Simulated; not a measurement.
# Charge state −1 of Ni_Ca in CaO (Fm-3m)

Wanted: the geometry of Ni_Ca at charge −1 in CaO (Fm-3m), and the states that it brings. We take a cell of 54 host atoms with 1 Ca taken out and 1 Ni put in.

Program: an electronic-structure code. Level of theory: plane-wave PAW DFT, r2SCAN; relaxation and single points of a defect supercell at fixed charge in a uniform background. Results are calculated unless marked as measured.

**1. The starting structure**

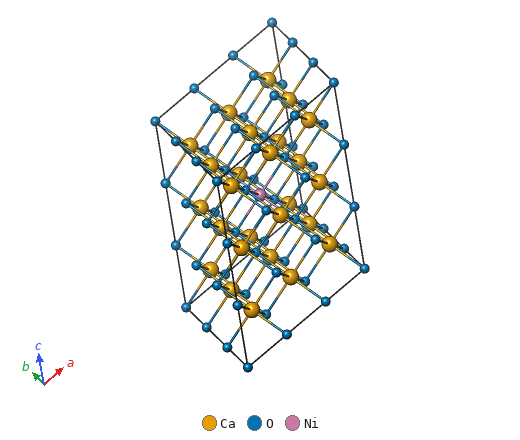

Start, viewed from a free direction; calcium orange, oxygen blue, nickel pink. Bonds to atoms that aren't drawn are left out. Some periodic images of atoms are drawn too.

The cell holds 54 atoms: 26 Ca, 27 O and 1 Ni. Cell: a = 10.173 Å, b = 10.173 Å, c = 10.173 Å, α = 60.0°, β = 60.0°, γ = 60.0°. It derives from CaO (space group Fm-3m). Nearest the centre at fractional (0.667, 0.667, 0.333): Ni51 at 0.00 Å, O28 at 2.40 Å, O44 at 2.40 Å, O32 at 2.40 Å, O34 at 2.40 Å, O46 at 2.40 Å, O50 at 2.40 Å, Ca21 at 3.39 Å. The cell carries charge −1.

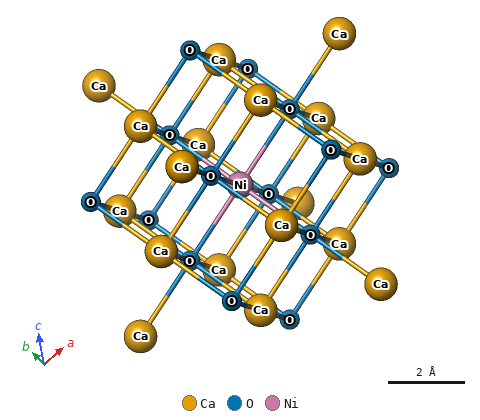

The atoms within 5 Å of the centre.

Screening for the image-charge correction: ε∞ = 3.85, ε0 = 16.67, computed on the host (DFPT, PBEsol, on the r2SCAN cell), and a cell off the functional's own equilibrium shifts the ionic part.

The cell's shortest repeat is 10.2 Å.

The run is spin-polarised, with the moment locked to 1 μB.

**2. Relaxation, r2SCAN**

Random displacements of about 0.05 Å break the site symmetry at the start, so that the relaxation can reach a distorted minimum if there is one. Forces are taken at one point at (¼, ¼, ¼). The cell holds 1 electron more than the neutral one, with a uniform background that keeps it neutral on the whole. The electron count is odd, so at least one spin is unpaired; this run locks the moment at 1 μB.

qm1_M1.relax/input.yaml reads:

```yaml
crystal:
  lattice:
    - [0.0, 7.19307716, 7.19307716]
    - [7.19307716, 0.0, 7.19307716]
    - [7.19307716, 7.19307716, 0.0]
  atoms:
    - { symbol: Ca, position: [0.0, 0.0, 0.0] }
    - { symbol: O, position: [0.16666667, 0.16666667, 0.16666667] }
    - { symbol: Ca, position: [0.0, 0.0, 0.33333333] }
    - { symbol: O, position: [0.16666667, 0.16666667, 0.5] }
    - { symbol: Ca, position: [0.0, 0.0, 0.66666667] }
    - { symbol: O, position: [0.16666667, 0.16666667, 0.83333333] }
    - { symbol: Ca, position: [0.0, 0.33333333, 0.0] }
    - { symbol: O, position: [0.16666667, 0.5, 0.16666667] }
    - { symbol: Ca, position: [0.0, 0.33333333, 0.33333333] }
    - { symbol: O, position: [0.16666667, 0.5, 0.5] }
    - { symbol: Ca, position: [0.0, 0.33333333, 0.66666667] }
    - { symbol: O, position: [0.16666667, 0.5, 0.83333333] }
    - { symbol: Ca, position: [0.0, 0.66666667, 0.0] }
    - { symbol: O, position: [0.16666667, 0.83333333, 0.16666667] }
    - { symbol: Ca, position: [0.0, 0.66666667, 0.33333333] }
    - { symbol: O, position: [0.16666667, 0.83333333, 0.5] }
    - { symbol: Ca, position: [0.0, 0.66666667, 0.66666667] }
    - { symbol: O, position: [0.16666667, 0.83333333, 0.83333333] }
    - { symbol: Ca, position: [0.33333333, 0.0, 0.0] }
    - { symbol: O, position: [0.5, 0.16666667, 0.16666667] }
    - { symbol: Ca, position: [0.33333333, 0.0, 0.33333333] }
    - { symbol: O, position: [0.5, 0.16666667, 0.5] }
    - { symbol: Ca, position: [0.33333333, 0.0, 0.66666667] }
    - { symbol: O, position: [0.5, 0.16666667, 0.83333333] }
    - { symbol: Ca, position: [0.33333333, 0.33333333, 0.0] }
    - { symbol: O, position: [0.5, 0.5, 0.16666667] }
    - { symbol: Ca, position: [0.33333333, 0.33333333, 0.33333333] }
    - { symbol: O, position: [0.5, 0.5, 0.5] }
    - { symbol: Ca, position: [0.33333333, 0.33333333, 0.66666667] }
    - { symbol: O, position: [0.5, 0.5, 0.83333333] }
    - { symbol: Ca, position: [0.33333333, 0.66666667, 0.0] }
    - { symbol: O, position: [0.5, 0.83333333, 0.16666667] }
    - { symbol: Ca, position: [0.33333333, 0.66666667, 0.33333333] }
    - { symbol: O, position: [0.5, 0.83333333, 0.5] }
    - { symbol: Ca, position: [0.33333333, 0.66666667, 0.66666667] }
    - { symbol: O, position: [0.5, 0.83333333, 0.83333333] }
    - { symbol: Ca, position: [0.66666667, 0.0, 0.0] }
    - { symbol: O, position: [0.83333333, 0.16666667, 0.16666667] }
    - { symbol: Ca, position: [0.66666667, 0.0, 0.33333333] }
    - { symbol: O, position: [0.83333333, 0.16666667, 0.5] }
    - { symbol: Ca, position: [0.66666667, 0.0, 0.66666667] }
    - { symbol: O, position: [0.83333333, 0.16666667, 0.83333333] }
    - { symbol: Ca, position: [0.66666667, 0.33333333, 0.0] }
    - { symbol: O, position: [0.83333333, 0.5, 0.16666667] }
    - { symbol: Ca, position: [0.66666667, 0.33333333, 0.33333333] }
    - { symbol: O, position: [0.83333333, 0.5, 0.5] }
    - { symbol: Ca, position: [0.66666667, 0.33333333, 0.66666667] }
    - { symbol: O, position: [0.83333333, 0.5, 0.83333333] }
    - { symbol: Ca, position: [0.66666667, 0.66666667, 0.0] }
    - { symbol: O, position: [0.83333333, 0.83333333, 0.16666667] }
    - { symbol: Ni, position: [0.66666667, 0.66666667, 0.33333333], spin: 1.0 }
    - { symbol: O, position: [0.83333333, 0.83333333, 0.5] }
    - { symbol: Ca, position: [0.66666667, 0.66666667, 0.66666667] }
    - { symbol: O, position: [0.83333333, 0.83333333, 0.83333333] }
  host:
    repeats: [3, 3, 3]
    atoms:
      - { symbol: Ca, position: [0.0, 0.0, 0.0] }
      - { symbol: O, position: [0.5, 0.5, 0.5] }
total_charge: -1
basis:
  ecutwfc: 500
  xc_grid: 2
hamiltonian:
  xc: r2scan
  pseudopotentials: { kind: paw, paw: { folder: soft_1 } }
kpoints:
  mp_grid: { grid: [1, 1, 1], shift: [0.25, 0.25, 0.25] }
magnetization:
  spin_polarized: true
  initial_magnetization: 1
  spin_locking: { lock_magnetization: hard }
scf:
  occupations: { method: fixed }
  max_iter: 80
output:
  forces: true
  charged_corrections:
    epsilon: 3.85
    static_epsilon: 16.67
    defect_position: [0.666667, 0.666667, 0.333333]
relax:
  f_tol: 0.02
  max_steps: 80
  random_displacement: { amplitude: 0.05, seed: 5675 }
checkpoint:
  write: "../qm1_M1.relax.run"
  compress: false
  write_wavefunctions: true
  write_every: 100000
```

Launch:

```bash
dft run input.yaml --threads 4 --pin off --max-ram 15073MiB --backend cpu --events-out ev --progress --plain --runs-dir out
```

Numbers of over 12 decimals in the logs are rounded to 6 here.

Log:

```text
[... repeated set-up lines and file paths are left out, and long positions are rounded to six places ...]
Warning: This run holds its total moment fixed (magnetization.spin_locking.lock_magnetization: hard) and mixes its density by anderson or broyden (scf.mixing.algorithm, typed or taken by auto). [...]
Engine: dft, aarch64-unknown-linux-gnu
Pseudopotentials: kind: paw
Pseudopotential: Ca, paw, valence charge 10, recommended cutoff 500 eV (meta_gga), soft_1/Ca.paw
Pseudopotential: O, paw, valence charge 6, recommended cutoff 500 eV (meta_gga), soft_1/O.paw
Pseudopotential: Ni, paw, valence charge 18, recommended cutoff 500 eV (meta_gga), soft_1/Ni.paw
Functional definition: r2SCAN
  parameter k0 = 0.174
  parameter k1 = 0.065
  parameter a1 = 4.9479
  exchange = r2scan_x(k0 = k0, k1 = k1, a1 = a1)
  correlation = r2scan_c
Crystal: 54 atoms, lattice volume = 744.345 Å³
Basis set: ecut = 500 eV, 18883 PW (Γ), exchange–correlation on 150×150×150 points (8 copies of the dense FFT grid, shifted against one another)
Bands: 275, of which v1, the nominal top of the filled ones, is band 221 counted from 1 (220 counted from 0)
Symmetry: 1 space group operations
k-points: 1
Non-local potential: Ca, projectors of the file, l = 0: 3, l = 1: 2, l = 2: 2
Non-local potential: O, projectors of the file, l = 0: 2, l = 1: 2, l = 2: 1
Non-local potential: Ni, projectors of the file, l = 0: 3, l = 1: 2, l = 2: 3, l = 3: 1
PAW form: soft (Blöchl's): semilocal exchange-correlation on the pseudo side does not see the compensation charge
PAW frozen core: Ca, regenerated for the run's functional (the file was generated under x = pbe(κ = 0.804, μ = 0.219515), c = pbe(β = 0.066725))
PAW frozen core: O, regenerated for the run's functional (the file was generated under x = pbe(κ = 0.804, μ = 0.219515), c = pbe(β = 0.066725))
PAW frozen core: Ni, regenerated for the run's functional (the file was generated under x = pbe(κ = 0.804, μ = 0.219515), c = pbe(β = 0.066725))
PAW one-centre angular grid: Ca, 302 points (default); XC on 160 Gauss nodes
PAW one-centre angular grid: O, 302 points (default); XC on 160 Gauss nodes
PAW one-centre angular grid: Ni, 590 points (default); XC on 160 Gauss nodes
Initial density: superposition of atomic densities (chi_scale 0.1, normalization cell, long waves kept (reshape's long-wave potential 0.32 eV rms))
Starting moments: Σ|m| = 1 μB on 1 of 54 sites
Initial wavefunctions: pseudopotential atomic-orbital guess
Functional: x = r2scan, c = r2scan; τ floored in thin density (d = 2e-4 eV/Å³)
SCF iter   1: F=—  HF=-68661.871404 eV  |F-HF|=—  |Δ(HF+E_count)|=         —  Δρ=1.33e-1 (↑1.33e-1 ↓1.32e-1)  dr2=7.04e2  dr2_τ=1.14e0  dr2_m=5.14e-2  M=1.000 μB ∫|m|=1.665 μB  β_m=1.20  ethr=3.10e-3  ⟨swp⟩=8.0  Hψ=2355  notcnv=0  defer=99
preconditioner: auto → Resta (q_TF=auto, 2.500 Å⁻¹)  ε∞=3.3  [insulator: Δε(μ)=0.011 eV  Ē_g=17.631 eV  n_scr=180 (ndim 8)  ℏωp=26.6 eV  f_vac=0.000  ε∞_Penn≈3.3]
spin=Collinear: Resta preconditioning applied to the charge; magnetization (m = ρ↑ − ρ↓) channel mixes plain (no charge-response kernel on spin).
SCF iter   2: F=—  HF=-68715.583057 eV  |F-HF|=—  |Δ(HF+E_count)|=    5.37e1  Δρ=1.20e-1 (↑8.69e-2 ↓1.20e-1)  dr2=2.22e2  dr2_τ=1.40e0  dr2_m=2.06e0  M=1.000 μB ∫|m|=1.137 μB  β_m=1.20  ethr=3.10e-3  ⟨swp⟩=6.5  Hψ=3244  notcnv=0  defer=100  κ⁻¹=1.0e0(r=1)
SCF iter   3: F=—  HF=-68664.253801 eV  |F-HF|=—  |Δ(HF+E_count)|=    5.13e1  Δρ=6.87e-2 (↑6.21e-2 ↓6.87e-2)  dr2=1.04e2  dr2_τ=2.43e-1  dr2_m=9.24e-2  M=1.000 μB ∫|m|=1.116 μB  β_m=1.20  ethr=3.10e-3  ⟨swp⟩=5.0  Hψ=1899  notcnv=0  defer=98  κ⁻¹=4.4e-3(r=2)
SCF iter   4: F=—  HF=-68646.126918 eV  |F-HF|=—  |Δ(HF+E_count)|=    1.81e1  Δρ=2.58e-2 (↑1.32e-2 ↓2.58e-2)  dr2=4.02e0  dr2_τ=6.21e-2  dr2_m=1.49e0  M=1.000 μB ∫|m|=1.421 μB  β_m=1.20  ethr=3.10e-3  ⟨swp⟩=5.0  Hψ=1530  notcnv=0  defer=102  κ⁻¹=1.1e-3(r=3)
SCF iter   5: F=—  HF=-68646.479845 eV  |F-HF|=—  |Δ(HF+E_count)|=   3.53e-1  Δρ=1.68e-2 (↑1.32e-2 ↓1.68e-2)  dr2=6.31e0  dr2_τ=3.07e-2  dr2_m=5.65e-2  M=1.000 μB ∫|m|=1.184 μB  β_m=1.20  ethr=9.11e-4  ⟨swp⟩=4.0  Hψ=1056  notcnv=0  defer=101  κ⁻¹=7.3e-4(r=4)
SCF iter   6: F=—  HF=-68646.663195 eV  |F-HF|=—  |Δ(HF+E_count)|=   1.83e-1  Δρ=8.64e-3 (↑8.64e-3 ↓6.99e-3)  dr2=1.09e0  dr2_τ=1.66e-2  dr2_m=3.45e-2  M=1.000 μB ∫|m|=1.321 μB  β_m=1.20  ethr=9.11e-4  ⟨swp⟩=4.0  Hψ=1071  notcnv=0  defer=103  κ⁻¹=2.5e-4(r=5)
SCF iter   7: F=—  HF=-68647.103435 eV  |F-HF|=—  |Δ(HF+E_count)|=   4.40e-1  Δρ=3.43e-3 (↑3.10e-3 ↓3.43e-3)  dr2=2.23e-1  dr2_τ=3.48e-3  dr2_m=8.95e-3  M=1.000 μB ∫|m|=1.229 μB  β_m=1.20  ethr=2.47e-4  ⟨swp⟩=3.0  Hψ=1047  notcnv=0  defer=103  κ⁻¹=1.6e-4(r=6)
SCF iter   8: F=—  HF=-68647.213703 eV  |F-HF|=—  |Δ(HF+E_count)|=   1.10e-1  Δρ=7.49e-3 (↑2.68e-3 ↓7.49e-3)  dr2=7.10e-1  dr2_τ=1.74e-3  dr2_m=4.53e-2  M=1.000 μB ∫|m|=1.483 μB  β_m=1.20  ethr=5.05e-5  ⟨swp⟩=4.0  Hψ=1063  notcnv=0  defer=105  κ⁻¹=3.0e-5(r=7)
SCF iter   9: F=—  HF=-68647.187521 eV  |F-HF|=—  |Δ(HF+E_count)|=   2.62e-2  Δρ=2.16e-3 (↑2.16e-3 ↓1.21e-3)  dr2=5.62e-2  dr2_τ=7.02e-4  dr2_m=4.93e-3  M=1.000 μB ∫|m|=1.301 μB  β_m=1.20  ethr=5.05e-5  ⟨swp⟩=2.5  Hψ=1038  notcnv=0  defer=104  κ⁻¹=5.9e-6(r=8)
SCF iter  10: F=—  HF=-68647.203747 eV  |F-HF|=—  |Δ(HF+E_count)|=   1.62e-2  Δρ=1.97e-3 (↑7.98e-4 ↓1.97e-3)  dr2=4.28e-2  dr2_τ=2.39e-4  dr2_m=4.54e-3  M=1.000 μB ∫|m|=1.256 μB  β_m=1.20  ethr=1.28e-5  ⟨swp⟩=5.0  Hψ=926  notcnv=0  defer=105  κ⁻¹=2.7e-5(r=8)
SCF iter  11: F=—  HF=-68647.204690 eV  |F-HF|=—  |Δ(HF+E_count)|=   9.43e-4  Δρ=1.66e-3 (↑3.82e-4 ↓1.66e-3)  dr2=2.77e-2  dr2_τ=8.05e-5  dr2_m=3.25e-3  M=1.000 μB ∫|m|=1.244 μB  β_m=1.20  ethr=9.71e-6  ⟨swp⟩=2.0  Hψ=1035  notcnv=0  defer=105  κ⁻¹=7.5e-6(r=8)
SCF iter  12: F=—  HF=-68647.203053 eV  |F-HF|=—  |Δ(HF+E_count)|=   1.64e-3  Δρ=7.49e-4 (↑1.44e-4 ↓7.49e-4)  dr2=5.61e-3  dr2_τ=2.10e-5  dr2_m=8.60e-4  M=1.000 μB ∫|m|=1.251 μB  β_m=1.20  ethr=6.29e-6  ⟨swp⟩=3.0  Hψ=689  notcnv=0  defer=105  κ⁻¹=8.7e-6(r=8)
SCF iter  13: F=—  HF=-68647.204482 eV  |F-HF|=—  |Δ(HF+E_count)|=   1.43e-3  Δρ=2.21e-4 (↑7.70e-5 ↓2.21e-4)  dr2=5.09e-4  dr2_τ=3.10e-6  dr2_m=6.77e-5  M=1.000 μB ∫|m|=1.257 μB  β_m=1.20  ethr=1.27e-6  ⟨swp⟩=3.0  Hψ=911  notcnv=0  defer=104  κ⁻¹=5.4e-6(r=8)
SCF iter  14: F=—  HF=-68647.204595 eV  |F-HF|=—  |Δ(HF+E_count)|=   1.14e-4  Δρ=1.45e-4 (↑4.81e-5 ↓1.45e-4)  dr2=2.15e-4  dr2_τ=1.04e-6  dr2_m=2.35e-5  M=1.000 μB ∫|m|=1.257 μB  β_m=1.20  ethr=1.15e-7  ⟨swp⟩=3.5  Hψ=899  notcnv=0  defer=105  κ⁻¹=5.4e-6(r=8)
[...]
SCF iter   7: F=—  HF=-68648.353609 eV  |F-HF|=—  |Δ(HF+E_count)|=   1.14e-6  Δρ=9.31e-6 (↑5.96e-6 ↓9.31e-6)  dr2=4.67e-7  dr2_τ=7.08e-9  dr2_m=2.22e-8  M=1.000 μB ∫|m|=1.237 μB  β_m=1.20  ethr=2.64e-10  ⟨swp⟩=2.0  Hψ=897  notcnv=0  defer=94  κ⁻¹=6.7e-5(r=6)
SCF iter   8: F=—  HF=-68648.353610 eV  |F-HF|=—  |Δ(HF+E_count)|=   6.12e-7  Δρ=7.66e-6 (↑5.00e-6 ↓7.66e-6)  dr2=3.01e-7  dr2_τ=4.38e-9  dr2_m=1.41e-8  M=1.000 μB ∫|m|=1.237 μB  β_m=1.20  ethr=1.06e-10  ⟨swp⟩=2.0  Hψ=897  notcnv=0  defer=94  κ⁻¹=8.4e-6(r=7)
SCF iter   9: F=—  HF=-68648.353610 eV  |F-HF|=—  |Δ(HF+E_count)|=   7.10e-7  Δρ=5.97e-6 (↑3.69e-6 ↓5.97e-6)  dr2=1.68e-7  dr2_τ=2.36e-9  dr2_m=9.84e-9  M=1.000 μB ∫|m|=1.237 μB  β_m=1.20  ethr=6.82e-11  ⟨swp⟩=3.0  Hψ=1115  notcnv=0  defer=94  κ⁻¹=3.7e-6(r=8)
SCF iter  10: F=—  HF=-68648.353611 eV  |F-HF|=—  |Δ(HF+E_count)|=   5.29e-7  Δρ=4.80e-6 (↑2.96e-6 ↓4.80e-6)  dr2=9.96e-8  dr2_τ=1.74e-9  dr2_m=6.57e-9  M=1.000 μB ∫|m|=1.237 μB  β_m=1.20  ethr=2.27e-11  ⟨swp⟩=4.0  Hψ=1881  notcnv=0  κ⁻¹=4.9e-5(r=8)
SCF iter  11: F=—  HF=-68648.353611 eV  |F-HF|=—  |Δ(HF+E_count)|=   3.79e-7  Δρ=3.91e-6 (↑2.34e-6 ↓3.91e-6)  dr2=6.17e-8  dr2_τ=1.12e-9  dr2_m=4.50e-9  M=1.000 μB ∫|m|=1.237 μB  β_m=1.20  ethr=2.26e-11  ⟨swp⟩=4.0  Hψ=1880  notcnv=0  κ⁻¹=3.1e-5(r=8)
SCF iter  12: F=—  HF=-68648.353611 eV  |F-HF|=—  |Δ(HF+E_count)|=   1.72e-7  Δρ=3.52e-6 (↑2.09e-6 ↓3.52e-6)  dr2=5.15e-8  dr2_τ=8.26e-10  dr2_m=3.66e-9  M=1.000 μB ∫|m|=1.237 μB  β_m=1.20  ethr=1.40e-11  ⟨swp⟩=4.0  Hψ=1880  notcnv=0  κ⁻¹=9.2e-5(r=8)
SCF iter  13: F=-68648.353612 eV  HF=-68648.353612 eV  |F-HF|=6.06e-8  |Δ(HF+E_count)|=   2.96e-7  Δρ=2.73e-6 (↑1.69e-6 ↓2.73e-6)  dr2=3.18e-8  dr2_τ=5.39e-10  dr2_m=2.07e-9  M=1.000 μB ∫|m|=1.237 μB  ethr=1.17e-11  ⟨swp⟩=4.0  Hψ=1881  notcnv=0
SCF 27 converged in 13 iterations: F = -68648.353612 eV  dr2 = 3.18e-8
relax step  27: F+E_penalty+E_count = -68648.35361185 eV  Δ(F+E_penalty+E_count) = -1.214e-4 eV  max|allowed force component| = 7.883e-3 eV/Å  Δτ_max = 0.0065 Å  (13 SCF iters, accepted)
NSCF: frozen V_eff on 1 k-points
the band table was solved once a step of the walk had ended and its energy, with any forces and stress, was formed, with the checks that follow a solve (2380 applications of the Hamiltonian). They found nothing against the state; [...]
iter 1 solved again at ethr=7.22e-12 eV; its pass at ethr=3.10e-3 eV (dr2=3.19e-8 eV) is discarded
SCF iter   1: F=—  HF=-68648.353612 eV  |F-HF|=—  |Δ(HF+E_count)|=         —  Δρ=2.73e-6 (↑1.69e-6 ↓2.73e-6)  dr2=3.18e-8  dr2_τ=5.39e-10  dr2_m=2.07e-9  M=1.000 μB ∫|m|=1.237 μB  β_m=1.20  ethr=7.22e-12  ⟨swp⟩=2.0  Hψ=1534  notcnv=0
SCF iter   2: F=-68648.353612 eV  HF=-68648.353612 eV  |F-HF|=5.57e-8  |Δ(HF+E_count)|=   2.57e-8  Δρ=2.64e-6 (↑1.58e-6 ↓2.64e-6)  dr2=2.89e-8  dr2_τ=4.67e-10  dr2_m=1.98e-9  M=1.000 μB ∫|m|=1.237 μB  ethr=7.22e-12  ⟨swp⟩=3.0  Hψ=1440  notcnv=0
SCF 28 converged in 2 iterations: F = -68648.353612 eV  dr2 = 2.89e-8
NSCF: frozen V_eff on 1 k-points
the band table was solved once a step of the walk had ended and its energy, with any forces and stress, was formed, with the checks that follow a solve (1764 applications of the Hamiltonian). They found nothing against the state; [...]
SCF converged after 2 iterations
Stability not checked: this state was not tested for a lower state beside it, because the mixer in use, unlike msr1, does not test its closes by its own steps (another_mixer; see scf.mixing.algorithm and scf.lower_state_search)
Magnetization: 1.0000 μB (221.0000 up, 220.0000 down)
Absolute magnetization: 1.2288 μB (∫|ρ↑−ρ↓|, with the PAW one-centre terms)
Spin contamination: 0.0152 ħ² per cell (⟨S²⟩ above its minimum at these occupations)
Per-site moments (μB) at R_I (Å): [(0.000794019, 0.981949), (-5.5325918355552557e-5, 0.986330), (-7.447672045961187e-5, 0.986330), [... 51 left out ...]
Free energy (F): -68648.353612 eV
Harris-Foulkes:  -68648.353612 eV  (|F-HF|=5.57e-8)
Internal energy: -68648.353612 eV  (E = F + TS)
E sigma→0 (E₀):  -68648.353612 eV
Fermi energy:    10.303898 (↑ 9.394845, ↓ 10.303898) eV
--- Per-component energies (eV) ---
  E_band       = -3395.150843
  E_kinetic    = 11614.789799
  E_local      = -27927.603776  (includes V_loc(G=0)·N_el)
  E_nonlocal   = 3622.867391
  E_hartree    = 10087.219799
  E_xc         = -5389.321810
  E_vxc        = -7680.413718  (∫ρ·V_xc dr)
  E_paw        = -28776.839752  (= ΣΔE_a)
  E_vpaw       = -3671.995929  (= ΣTr[D̂ρ^β])
  E_aug_tail   = 0.007739  (compensation charges beyond the density's cutoff)
  E_vtau       = 472.758172  (kinetic-family band-sum trace: ∫τ·v_τ [+ j·A + Jᵃ·Aᵃ] dr)
  E_ewald      = -31872.573221
  E_core_change = -6.899782  (= ΣΔE_core)
  E_smearing   = -0.000000  (= −TS)
  E_closure    = 0.000000  (closes the sum)
  E_deformation_potential = -19.135161  (in the stress; not in F)
  Σ components = -68648.353612   (vs F -68648.353612, Δ=0.00e0)
--- Forces (eV/Å), atoms counted from 1 ---
  atom   1  Ca     0.00041325     0.00000553     0.00026534
  atom   2  O     -0.00028930    -0.00011373    -0.00028822
  [... 25 atoms left out ...]
  atom  28  O      0.00068838     0.00009216     0.00343995
  [... 3 atoms left out ...]
  atom  32  O     -0.00066326     0.00390458     0.00167696
  atom  33  Ca     0.00034187    -0.00048109    -0.00058512
  atom  34  O      0.00822614    -0.00253709    -0.00400944
  atom  35  Ca     0.00177363    -0.00066620     0.00081520
  [... 8 atoms left out ...]
  atom  44  O     -0.00639447    -0.00243003    -0.00448036
  atom  45  Ca    -0.00131927    -0.00062120     0.00036964
  atom  46  O      0.00009534     0.00176781     0.00110871
  [... 3 atoms left out ...]
  atom  50  O      0.00148785    -0.00049742     0.00296760
  atom  51  Ni    -0.00018710     0.00134445     0.00194885
  [... 3 atoms left out ...]
  max |Σ_I F_I| component: 1.86e-2 eV/Å
--- Charged-cell corrections in eV (Makov–Payne, q = -1.000 e, ε = 16.670) ---
  F (periodic)     = -68648.353612  (uncorrected; the corrections below are reported, never added to it)
  E_corr1          = +0.137647  (monopole, q²α_M/2εL)
  F Makov-Payne    = -68648.215965  (F + E_corr1; no measured alignment; for a localised charge, not one spread in a band: unchecked)
  no potential alignment in this run, which stands beside a crystal: run the host's input off dft write-host-input, and read the two finished runs by dft place-levels (neither reads a slab, a wire or a sheet, whose cell leaves a vacuum)
--- Band table (eV) ---
  k-point 0 ↑: bands = ["-96.7998", "-56.2804", "-56.2721", "-54.6582", [... 267 left out ...] "15.7280", "15.7997", "15.8037", "15.8099"]
  k-point 0 ↓: bands = ["-95.1362", "-54.2170", "-54.1892", "-54.0295", [... 267 left out ...] "15.7263", "15.8021", "15.8058", "15.8111"]
--- Relaxed structure (27 steps of the walk, 25 accepted, 0 SCFs on fresh bases) ---
  F+E_penalty+E_count = -68648.35361185 eV   max|allowed force component| = 7.883e-3 eV/Å
  atoms:
    - { symbol: Ca, position: [-0.002652, -0.000827, 0.001039] }
    - { symbol: O, position: [0.166198, 0.166510, 0.166367] }
    [... 25 atoms left out ...]
    - { symbol: O, position: [0.492986, 0.491514, 0.508551] }
    [... 3 atoms left out ...]
    - { symbol: O, position: [0.492936, 0.841895, 0.158200] }
    - { symbol: Ca, position: [0.341656, 0.666777, 0.333451] }
    - { symbol: O, position: [0.485656, 0.845261, 0.511905] }
    - { symbol: Ca, position: [0.338348, 0.667172, 0.661148] }
    [... 8 atoms left out ...]
    - { symbol: O, position: [0.841806, 0.488785, 0.155410] }
    - { symbol: Ca, position: [0.666310, 0.339051, 0.333141] }
    - { symbol: O, position: [0.833343, 0.502105, 0.498247] }
    [... 3 atoms left out ...]
    - { symbol: O, position: [0.833356, 0.831507, 0.168810] }
    - { symbol: Ni, position: [0.724336, 0.665962, 0.332694] }
    [... 3 atoms left out ...]
```

Elapsed: 21 min, on 4 threads of Arm Neoverse V1, shared host; peak memory 3.3 GiB.

(Part 1 of 2 ends here.)

[Logs are printed without paths, hosts, clocks, repeated set-up lines and the standing remarks that a program may print on its own settings, such as how far it seeks lower states.]

[Hosts, paths, dates, database ids (printed as entryN), source tags and the programs' standing remarks are cut or masked in the printed files.]

[A defect's name tells the site on which it was built; relaxed atoms can leave that site.]

[For some hosts the program warned that the k-mesh of the response run may be too coarse for force constants and the static dielectric constant; such warnings are not shown here.]
